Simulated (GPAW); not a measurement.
# Magnetic state of FeI2 from several starts, part 2 of 2

Wanted: the moments of FeI2 and the energy of each order that was tried.

GPAW 26.7.0; PBE with U = 4.5 eV on Fe d; plane waves with GPAW's PAW setups, scalar-relativistic.

So far. Step 2 (Run 1 (ferro +)): After 15 cycles the largest moment stands at 3.64 μB.

The database entry behind the starting cell has ideal inner coordinates that were not refined, so it need not match the best structure at ambient conditions.

### 3. Start 2: antiferro q=(0,1/2,0) +-

Another pattern of signs weighs the neighbour shells otherwise.

The cell is doubled to 6 atoms to hold this order. Its mesh is chosen so that both cells sample the same points.

order2.py

```python
import json
import numpy as np
from ase import Atoms
from ase.parallel import paropen, parprint
from gpaw import GPAW

atoms = Atoms(['Fe', 'Fe', 'I', 'I', 'I', 'I'],
    cell=[[4.04, 0.0, 0.0],
         [-4.04, 6.99748526, 0.0],
         [0.0, 0.0, 6.75]],
    scaled_positions=[[0.0, 0.0, 0.0],
         [0.0, 0.5, 0.0],
         [0.33333333, 0.33333333, 0.25],
         [0.33333333, 0.83333333, 0.25],
         [0.66666667, 0.16666667, 0.75],
         [0.66666667, 0.66666667, 0.75]],
    pbc=True,
    magmoms=[4.0, -4.0, 0.0, 0.0, 0.0, 0.0])
atoms.calc = GPAW(mode={'name': 'pw', 'ecut': 550},
    xc='PBE',
    kpts={'size': (6, 3, 6), 'gamma': True},
    occupations={'name': 'fermi-dirac', 'width': 0.05},
    convergence={'density': 1e-05, 'energy': 1e-05},
    maxiter=200,
    setups={'Fe': ':d,4.5'},
    symmetry={'tolerance': 1e-4},
    txt='order2.txt')
e = atoms.get_potential_energy(force_consistent=True)
res = {'free_energy': e, 'energy_sigma0': atoms.get_potential_energy(), 'fermi_energy': atoms.calc.get_fermi_level()}
res['moments'] = atoms.get_magnetic_moments().tolist()
res['total'] = atoms.get_magnetic_moment()
parprint('site moments (muB):', np.round(res['moments'], 3))
parprint(f"total moment: {res['total']:.3f} muB")
parprint(f'free energy: {e:.6f} eV')
atoms.calc.write('order2.gpw')
with paropen('results.json', 'w') as f:
    json.dump(res, f)
```

Run with:

```
$ OMP_NUM_THREADS=1 mpirun -n 4 gpaw python order2.py > order2.log
```

Numbers of over 12 decimals in the logs are rounded to 6 here.

Log:

```text
site moments (muB): [ 3.563 -3.563 -0.011  0.011  0.011 -0.011]
total moment: 0.000 muB
free energy: -23.094923 eV

--- order2.txt ---
Input parameters:
  mode=PW(ecut=550),
  convergence={'density': 1e-05, 'energy': 1e-05},
  kpts=MonkhorstPack(size=(6, 3, 6), gamma=True),
  maxiter=200,
  occupations=Occupations(name='fermi-dirac', width=0.05),
  setups={'Fe': ':d,4.5'},
  symmetry=Symmetry(tolerance=0.0001),
  xc=XC(name='PBE')

Diagonalizing LCAO Hamiltonian
Converting LCAO to pw mode

               I

                  I

           I

              I
         Fe

            Fe

Atoms  # Å, Bohr magnetons
|   | symbol |         x |        y |        z |    initial magnetic moments |
|---|--------|-----------|----------|----------|-----------------------------|
| 0 |     Fe |  0.000000 | 0.000000 | 0.000000 | ( 0.0000,  0.0000,  4.0000) |
| 1 |     Fe | -2.020000 | 3.498743 | 0.000000 | ( 0.0000,  0.0000, -4.0000) |
| 2 |      I |  0.000000 | 2.332495 | 1.687500 | ( 0.0000,  0.0000,  0.0000) |
| 3 |      I | -2.020000 | 5.831238 | 1.687500 | ( 0.0000,  0.0000,  0.0000) |
| 4 |      I |  2.020000 | 1.166248 | 5.062500 | ( 0.0000,  0.0000,  0.0000) |
| 5 |      I |  0.000000 | 4.664990 | 5.062500 | ( 0.0000,  0.0000,  0.0000) |

Unit cell  # Å
| periodic |         x |        y |        z |  lengths |     angles |
|----------|-----------|----------|----------|----------|------------|
|      yes |  4.040000 | 0.000000 | 0.000000 | 4.040000 |  90.000000 |
|      yes | -4.040000 | 6.997485 | 0.000000 | 8.080000 |  90.000000 |
|      yes |  0.000000 | 0.000000 | 6.750000 | 6.750000 | 120.000000 |

Number of symmetries: 2

BZ-sampling:
  Number of BZ points: 108
  Number of IBZ points: 56

  Monkhorst-Pack size: [6, 3, 6]
  Monkhorst-Pack shift: [0.083333, 0.0, 0.083333]

Plane wave coefficients: 5618
Cutoff: 550.0 eV

Spin-components: 2 (collinear spins)
Bands:           31
Projectors:      32
Spin-degeneracy: 1
Datatype:        complex128

Parallelization:
  kpt:    4
  domain: 1
  band:   1

Density:
  Valence electrons: 44.0
  Components: 2
  Grid points: [24 45 40]
  Charge: 0.0  # |e|

Potential:
  Grid points: [24 45 40]

[... setups left out ...]
Reference energy: -843402.091865  # eV

eigensolver:
  PPCG
  Converge bands: occupied
  niter=2

density mixing:
  MSR1-Mixer
  Pratt-step length: 0.05
  Maximum mixing coefficient: 0.75
  Old densities: 10
  SVD Regularization: 0.005
  Good broyden scale: 1.0
  Trust region scale: 1.0
  Backstep threshold: 4.0
  History deletion threshold: 6.0
  Fourier metric: weight=20.0, sigma=0.015

occupation numbers:
  Fermi-Dirac:
    width: 0.0500  # eV

poisson solver:
  ecut: 4400.0  # eV

xc functional:
  name: PBE with 2 nearest neighbor stencil

convergence criteria:
- Maximum integral of absolute [dens]ity change: 1e-05 electrons / valence electron
- Maximum [total energy] change in last 3 cyles: 1e-05 eV / valence electron
- Maximum integral of absolute [eigenst]ate change: 4e-08 eV^2 / valence electron
maximum number of iterations: 200

SCF iterations
|iter     |      energy | eigst |  dens |  magmom |
|---------|-------------|-------|-------|---------|
|iter:   1|  -20.291958 | -0.06 |       |  +0.0000|
|iter:   2|  -20.302976 | -1.88 | -1.14 |  +0.0000|
|iter:   3|  -20.551479 | -2.45 | -1.17 |  -0.0018|
|iter:   4|  -21.353698 | -1.94 | -1.39 |  +0.0560|
|iter:   5|  -21.519071 | -2.10 | -1.27 |  -0.0122|
|iter:   6|  -23.013229 | -1.28 | -1.45 |  -0.0911|
|iter:   7|  -22.942822 | -1.81 | -1.75 |  -0.1667|
|iter:   8|  -23.021053 | -2.16 | -1.70 |  -0.0972|
|iter:   9|  -23.074938 | -2.54 | -2.08 |  -0.0737|
|iter:  10|  -23.083385 | -3.63 | -2.36 |  -0.0456|
[... 19 iterations left out ...]
|iter:  30|  -23.094735c| -5.53 | -4.35 |  -0.0000|
|iter:  31|  -23.094741c| -5.90 | -4.50 |  +0.0000|
|iter:  32|  -23.095410 | -5.65 | -4.46 |  +0.0000|
|iter:  33|  -23.096427 | -5.90 | -4.23 |  +0.0000|
|iter:  34|  -23.095030 | -5.54 | -4.44 |  +0.0000|
|iter:  35|  -23.094850 | -6.43 | -4.31 |  +0.0000|
|iter:  36|  -23.094987c| -6.94 | -4.44 |  +0.0000|
|iter:  37|  -23.094935c| -7.40c| -4.69 |  +0.0000|
|iter:  38|  -23.095023c| -7.23 | -4.96 |  +0.0000|
|iter:  39|  -23.094923c| -7.89c| -5.00c|  +0.0000|

Converged in 39 steps
Energy contributions relative to reference atoms: (reference = -843402.091865)

Energy contributions:
  Kinetic:          83.517765
  Coulomb:         -71.623965
  Zero:             -0.284384
  External:          0.000000
  Xc:              -34.704339
  Entropy:          -0.000000
  Spinorbit:         0.000000
  ----------------------------
  Free energy:     -23.094923
  Extrapolated:    -23.094923

dipole moment: (-9.640900, -16.698497, -32.215848)  # |e|*Ang

Total magnetic moment: (0.000000, 0.000000, 0.000000)

Local magnetic moments
|        x |        y |         z |
|----------|----------|-----------|
| 0.000000 | 0.000000 |  3.562869 |  # Fe   0
| 0.000000 | 0.000000 | -3.562866 |  # Fe   1
| 0.000000 | 0.000000 | -0.010532 |  # I    2
| 0.000000 | 0.000000 |  0.010532 |  # I    3
| 0.000000 | 0.000000 |  0.010532 |  # I    4
| 0.000000 | 0.000000 | -0.010532 |  # I    5

Fermi level: 4.823
Eigenvalues  # (at kpt = [0.000, 0.000, 0.000])
| band index |      eig [eV] | occ [0-1] |      eig [eV] | occ [0-1] |
|------------|---------------|-----------|---------------|-----------|
|          0 |        -8.899 |     1.000 |        -8.899 |     1.000 |
|        ... |               |           |               |           |
|         14 |         2.084 |     1.000 |         2.084 |     1.000 |
|         15 |         2.664 |     1.000 |         2.664 |     1.000 |
|         16 |         2.762 |     1.000 |         2.762 |     1.000 |
|         17 |         3.389 |     1.000 |         3.389 |     1.000 |
|         18 |         3.405 |     1.000 |         3.405 |     1.000 |
|         19 |         3.476 |     1.000 |         3.476 |     1.000 |
|         20 |         3.511 |     1.000 |         3.511 |     1.000 |
|         21 |         3.544 |     1.000 |         3.545 |     1.000 |
|         22 |         6.555 |     0.000 |         6.555 |     0.000 |
|         23 |         6.706 |     0.000 |         6.706 |     0.000 |
|         24 |         6.764 |     0.000 |         6.763 |     0.000 |
|         25 |         7.266 |     0.000 |         7.266 |     0.000 |
|         26 |         7.664 |     0.000 |         7.664 |     0.000 |
|         27 |         7.900 |     0.000 |         7.899 |     0.000 |
|         28 |         8.444 |     0.000 |         8.444 |     0.000 |
|         29 |         8.939 |     0.000 |         8.939 |     0.000 |
|         30 |         9.611 |     0.000 |         9.612 |     0.000 |

Gap: 2.360 eV
Transition (v -> c):
  (s=1, k=6, n=21, [0.00, 0.33, 0.00]) -> (s=1, k=46, n=22, [0.50, 0.00, 0.00])
Direct/indirect transitions are different
Direct gap: 2.699 eV
Transition at: (s=0->1, k=46, n=21, [0.50, 0.00, 0.00])
```

Spin moment in the augmentation sphere by atom:

```csv
atom,spin moment in the augmentation sphere (μB)
Fe1,3.56
Fe2,-3.56
I3,-0.01
I4,0.01
I5,0.01
I6,-0.01
```

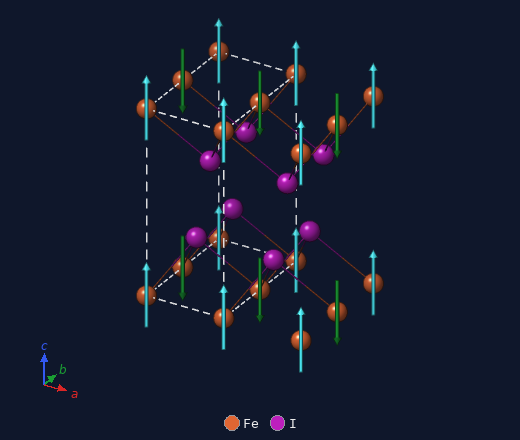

Spin moment in the augmentation sphere as arrows, the longest 3.56 μB. Up and down stand for the sign. Arrows give size and sign along the axis of quantisation, drawn up and down the page. The two directions have two colours. Bonds to atoms that aren't drawn are left out. 2×1×1 cells are drawn. Some periodic images of atoms are drawn too.

This step gave:

| Quantity | Value |
| --- | --- |
| magnetization | 0 μB |
| final state | antiferromagnetic |

It lies 1136 meV a seeded atom under the first start, and its largest moment is 3.56 μB against 3.64 μB.

### 4. Start 3: no spin polarisation

This run holds no moments, which gives a state to set the others against.

nospin.py

```python
import json
import numpy as np
from ase import Atoms
from ase.parallel import paropen, parprint
from gpaw import GPAW

atoms = Atoms(['Fe', 'I', 'I'],
    cell=[[4.04, 0.0, 0.0],
         [-2.02, 3.49874263, 0.0],
         [0.0, 0.0, 6.75]],
    scaled_positions=[[0.0, 0.0, 0.0],
         [0.33333333, 0.66666667, 0.25],
         [0.66666667, 0.33333333, 0.75]],
    pbc=True)
atoms.calc = GPAW(mode={'name': 'pw', 'ecut': 550},
    xc='PBE',
    kpts={'size': (6, 6, 6), 'gamma': True},
    occupations={'name': 'fermi-dirac', 'width': 0.05},
    convergence={'density': 1e-05, 'energy': 1e-05},
    maxiter=200,
    setups={'Fe': ':d,4.5'},
    symmetry={'tolerance': 1e-4},
    txt='nospin.txt')
e = atoms.get_potential_energy(force_consistent=True)
res = {'free_energy': e, 'energy_sigma0': atoms.get_potential_energy(), 'fermi_energy': atoms.calc.get_fermi_level()}
parprint(f'free energy: {e:.6f} eV')
atoms.calc.write('nospin.gpw')
with paropen('results.json', 'w') as f:
    json.dump(res, f)
```

Run with:

```
$ OMP_NUM_THREADS=1 mpirun -n 4 gpaw python nospin.py > nospin.log
```

Log:

```text
free energy: -9.193847 eV

--- nospin.txt ---
Input parameters:
  mode=PW(ecut=550),
  convergence={'density': 1e-05, 'energy': 1e-05},
  kpts=MonkhorstPack(size=(6, 6, 6), gamma=True),
  maxiter=200,
  occupations=Occupations(name='fermi-dirac', width=0.05),
  setups={'Fe': ':d,4.5'},
  symmetry=Symmetry(tolerance=0.0001),
  xc=XC(name='PBE')

Diagonalizing LCAO Hamiltonian
Converting LCAO to pw mode

             I

[...]
|          5 |         1.728 |     2.000 |
|          6 |         2.590 |     2.000 |
[...]
|         13 |         7.420 |     0.000 |
|         14 |         8.557 |     0.000 |
|         15 |        10.830 |     0.000 |
|         16 |        10.830 |     0.000 |

Gap: 2.553 eV
Transition (v -> c):
  (s=0, k=0, n=10, [0.00, 0.00, 0.00]) -> (s=0, k=9, n=11, [0.17, 0.00, 0.50])
Direct/indirect transitions are different
Direct gap: 2.762 eV
Transition at: (s=0, k=0, n=10, [0.00, 0.00, 0.00])

[key lines of the parts left out:]
Free energy:      -9.193847
Converged in 15 steps
dipole moment: (-4.818129, -8.345244, -16.100182)  # |e|*Ang
Fermi level: 4.461
```

Numbers from this step:

```
final state : non-magnetic (no spin polarisation)
```

It lies 1218 meV a seeded atom over the first start.

### 5. Energies of the orders

These are free energies at a smearing of 0.05 eV, so its entropy term is in the differences. They are divided by the number of seeded atoms, so that cells of unlike size compare. Wavevectors q in the names are fractions of the reciprocal vectors of the first run's cell.

Orders:

```csv
start,final state,typed order kept,energy over the lowest (meV a seeded atom),largest site moment (μB),net moment (μB a primitive cell),mesh matched
ferro +,ferromagnetic,yes,1136,3.641,4,yes
"antiferro q=(0,1/2,0) +-",antiferromagnetic,yes,0,3.563,0,yes
no spin polarisation,non-magnetic,-,2354,0,0,yes
```

### 6. Outcome

```
moments, largest by run : 3.64, 3.56, 0 μB
spread of the energies  : 2354 meV a seeded atom
```

No order can be named lowest. Under a U these runs may have ended in unlike orbital states: their energies lie far apart for exchange between like ions, or the runs differ in kind. The occupations were not compared, so the differences can't be taken as exchange energies. Under a U a part-filled d shell can order its orbitals; no such lower state was searched for, and the cell's symmetry can forbid it.

[Logs and program files are shortened in this print: banners, set-up blocks, solver, clock and traceback lines can be left out without a mark of their own.]

[Logs are printed without paths, hosts, clocks, repeated set-up lines and the standing remarks that a program may print on its own settings, such as how far it seeks lower states.]

[Hosts, paths, dates, database ids (printed as entryN), source tags and the programs' standing remarks are cut or masked in the printed files.]

[Where a cell is said to come from a database of computed structures, the database is the Materials Project.]
